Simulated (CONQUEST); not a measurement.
## AlN: converge calculation

AlN (P1, 8 atoms in the cell), computed with Kohn-Sham DFT of a periodic cell, PBEsol, PseudoDojo NC PBEsol, no spin polarisation (CONQUEST 1.3).

The structure derives from an entry of the Crystallography Open Database. It belongs to a series of runs on one base structure; here: grid_cutoff = 170.

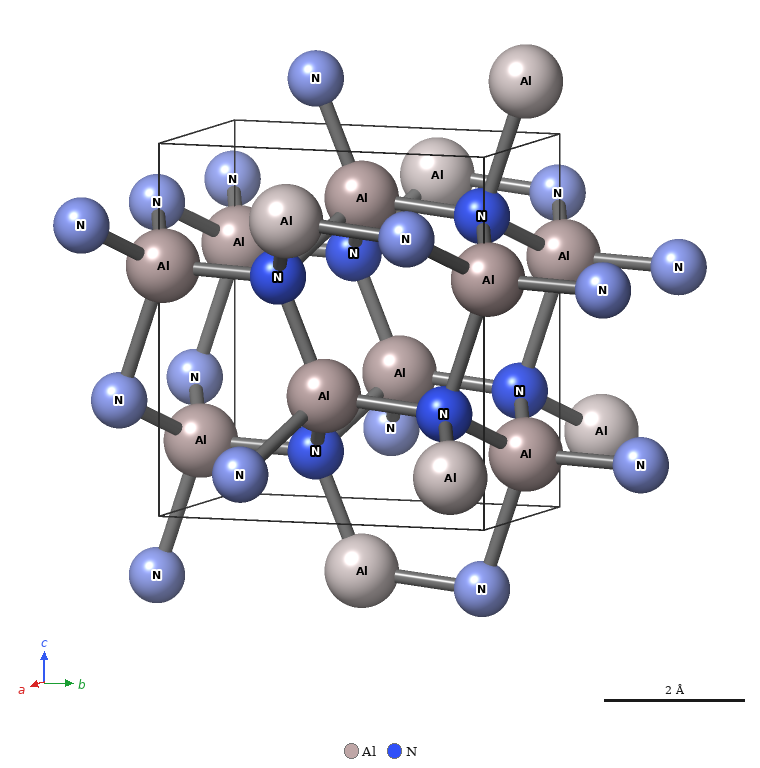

**Figure 1.** The structure (ball-and-stick view of the cell of the calculation, seen slightly off an axis; neighbours outside the cell are drawn fainter). Near neighbours in the crystal (not all of them lie inside the picture): Al has 4 N at 1.80 to 2.10 Å; N has 4 Al at 1.80 to 2.10 Å.

**Summary**

```tsv
quantity	value
outcome	converged
space group (tolerance 0.01 Å)	P1 (1)
electrons treated	32
free energy	−1386.8828 eV
Fermi energy of the self-consistent step	−6.169 eV
gap on the k-point mesh	3.98 eV
pressure	6.42 GPa
largest force (length of the vector)	2.628 eV/Å
hardware	1 thread of AMD EPYC (Zen 3), 24 GiB of memory available, shared host
wall time	2 min
peak memory	1.6 GiB
```

**Input file**
```
IO.Title AlN
IO.Coordinates coords.dat
IO.FractionalAtomicCoords T
IO.Iprint 2
IO.Iprint_init 1
General.NumberOfSpecies 2
General.PseudopotentialType hamann
AtomMove.TypeOfRun static
AtomMove.FullStress T
Grid.GridCutoff 170
DM.SolutionMethod diagon
Diag.MPMesh T
Diag.GammaCentred T
Diag.MPMeshX 6
Diag.MPMeshY 4
Diag.MPMeshZ 3
Diag.kT 0.00183747
minE.SCTolerance 1e-6
SC.MaxIters 100
IO.AtomChargeOutput T
%block ChemicalSpeciesLabel
1 26.980 Al
2 14.010 N
%endblock
```

Launched with:
```bash
OMP_NUM_THREADS=1 Conquest
```

**Output**
```
Simulation cell dimensions:     5.8827 a0 x     9.4127 a0 x    10.1892 a0

      Atomic coordinates (a0)
         Atom         X         Y         Z  Species
            1    2.9127    4.7652    8.5706        1
            2    5.8541    4.7652    3.4760        1
            3    2.8228    0.0736    1.7420        1
            4    5.7641    0.0736    6.8365        1
            5    2.7112    8.1740    8.1899        2
            6    5.6526    8.1740    3.0953        2
            7    0.2254    3.5308    6.7179        2
            8    3.1668    3.5308    1.6233        2

         Monkhorst-Pack mesh:   6 x   4 x   3 gamma-centred
        This calculation includes non-local pseudopotentials,
         with a maximum core radius of      8.23709393

    Job title: AlN
    Job to be run: static calculation

    Ground state search:
      Support functions represented with PAO basis
      1:1 PAO to SF mapping
      Non-spin-polarised electrons
      Solving for the K matrix using diagonalisation
      Using Fermi-Dirac smearing

    Integration grid size:     36 x   60 x   60

    Integration grid spacing:  0.163 a0 x 0.157 a0 x 0.170 a0

    Number of species:  2
    --------------------------------------------------------
    |   #  mass (au)  Charge (e)  SF Rad (a0)  NSF  Label  |
    --------------------------------------------------------
    |   1     26.980       3.000        8.491   13  Al     |
    |   2     14.010       5.000        5.774   13  N      |
    --------------------------------------------------------
          SCF tolerance:                 0.00000100
          SCF iterations:               100

    LibXC version:  6. 2. 2
    Using the GGA functional Perdew, Burke & Ernzerhof SOL
    Using the GGA functional Perdew, Burke & Ernzerhof SOL

           radial cut-off to be used is taken to be max PAO cut-off radius for this species:    8.237094

           greatest ang. mom. for making density from PAOs:  2

           radial cut-off to be used is taken to be max PAO cut-off radius for this species:    5.483972

           greatest ang. mom. for making density from PAOs:  2
    Minimum blocs/proc is     2025. Maximum blocs/proc is     2025
    set_atom_dens: In set_atomic_density, electrons :      32.000000000000
 matrix_size & matrix_size_padH =          104         104

    Screened ion int: energy:     -33.577270973421 Ha

    new_SC_potl: Starting.  Tolerance:  0.10000E-05

    PulayMixSC: Starting Pulay mixing, A_up =  0.500 A_dn =  0.500
    PulayMixSC: Spin non-polarised calculation.
          Harris-Foulkes Energy            :       -51.267964804630431 Ha
          (TS=0 as O(N) or entropic contribution is negligible)
          DFT Total Energy                 :       -50.492391651877902 Ha
          Total number of electrons        :        32.000000000000334
    PulayMixSC: Pulay iteration     1 residual:              0.12881E-01
          Harris-Foulkes Energy            :       -51.003039919234688 Ha
          (TS=0 as O(N) or entropic contribution is negligible)
          DFT Total Energy                 :       -50.909942854189694 Ha
          Total number of electrons        :        32.000020092855081
    PulayMixSC: Pulay iteration     2 residual:              0.60835E-02
          Harris-Foulkes Energy            :       -50.968118586034535 Ha
          (TS=0 as O(N) or entropic contribution is negligible)
          DFT Total Energy                 :       -50.966767737887437 Ha
          Total number of electrons        :        32.000024292836507
    PulayMixSC: Pulay iteration     3 residual:              0.16636E-02
          Harris-Foulkes Energy            :       -50.967052326295970 Ha
          (TS=0 as O(N) or entropic contribution is negligible)
          DFT Total Energy                 :       -50.966919369844462 Ha
          Total number of electrons        :        32.000035546275384
    PulayMixSC: Pulay iteration     4 residual:              0.13930E-03
          Harris-Foulkes Energy            :       -50.967006283820957 Ha
          (TS=0 as O(N) or entropic contribution is negligible)
          DFT Total Energy                 :       -50.967000269920099 Ha
          Total number of electrons        :        32.000035274621872
    PulayMixSC: Pulay iteration     5 residual:              0.40147E-04
          Harris-Foulkes Energy            :       -50.967004189162282 Ha
          (TS=0 as O(N) or entropic contribution is negligible)
          DFT Total Energy                 :       -50.967003540054954 Ha
          Total number of electrons        :        32.000035187411946
    PulayMixSC: Pulay iteration     6 residual:              0.10889E-04
          Harris-Foulkes Energy            :       -50.967003945026875 Ha
          (TS=0 as O(N) or entropic contribution is negligible)
          DFT Total Energy                 :       -50.967003883236480 Ha
          Total number of electrons        :        32.000035262278878
    PulayMixSC: Pulay iteration     7 residual:              0.35160E-05
          Harris-Foulkes Energy            :       -50.967003916585952 Ha
          (TS=0 as O(N) or entropic contribution is negligible)
          DFT Total Energy                 :       -50.967003914858068 Ha
          Total number of electrons        :        32.000035283186342
    PulayMixSC: Pulay iteration     8 residual:              0.91835E-06
    PulayMixSC: Reached SCF tolerance of  0.91835E-06 after      8 iterations
      | Number of electrons      =        32.000035
      |* band energy as 2Tr[K.H] =       -16.468461358074251 Ha
      |  screened ion-ion energy =       -33.577270973421307 Ha
      |  Ha correction           =        -2.475464943741597 Ha
      |  XC correction           =         1.554198802111020 Ha
      |* Harris-Foulkes energy   =       -50.967003916585952 Ha
      |* DFT total energy        =       -50.967003914858068 Ha
      |  estimated accuracy      =        -0.000000001727884 Ha

    force: Forces on atoms (Ha/a0)
    force:  Atom   X              Y              Z
    force:     1   0.0214406220  -0.0166933096  -0.0180728983
    force:     2   0.0214406220  -0.0166933096  -0.0180728983
    force:     3  -0.0182139796  -0.0166958263  -0.0308380231
    force:     4  -0.0182139796  -0.0166958263  -0.0308380231
    force:     5   0.0277777578   0.0248130778   0.0349949948
    force:     6   0.0277777578   0.0248130778   0.0349949948
    force:     7  -0.0309083398   0.0086275331   0.0138489382
    force:     8  -0.0309083398   0.0086275331   0.0138489382

    force: Maximum force :        0.03499499(Ha/a0) on atom         6 in z direction
    force: Force Residual:        0.04018699 Ha/a0
    force: Total stress:         -4.83300559     0.34627641    -7.01621878 GPa
                             0.34627641   -14.60111943     4.73632159
                            -7.01621878     4.73632159     0.15953789
    force: Average pressure:      6.42486237 GPa

    force: Finished force
    get_E_and_F: Change in energy during last step of electronic optimisation:  0.28441E-07

    BIBLIOGRAPHY: Please consider citing the following references in the conquest.bib file

    CONQUEST:         Bowler2002pt, Miyazaki2004, Nakata2020
    Basis:            Bowler2019
    DM:               Bowler:2006xr
    Pseudopotentials: Hamann2013, Bowler2019
    XC references from LibXC:
```

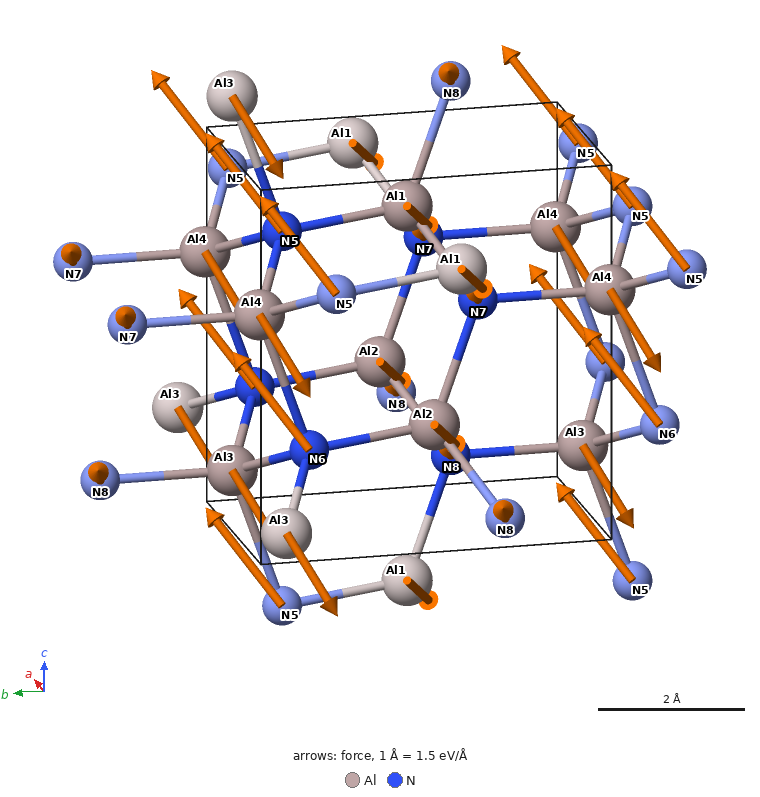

**Figure 2.** Forces on the atoms as orange arrows (ball-and-stick view of the cell of the calculation, seen at an oblique angle; neighbours outside the cell are drawn fainter; atoms are numbered from 1 in the order of the input). The largest act on N5, N6 (2.63 eV/Å); Al3, Al4 (2.03 eV/Å); N7, N8 (1.80 eV/Å); Al1, Al2 (1.68 eV/Å). The geometry is not a stationary point of this energy.
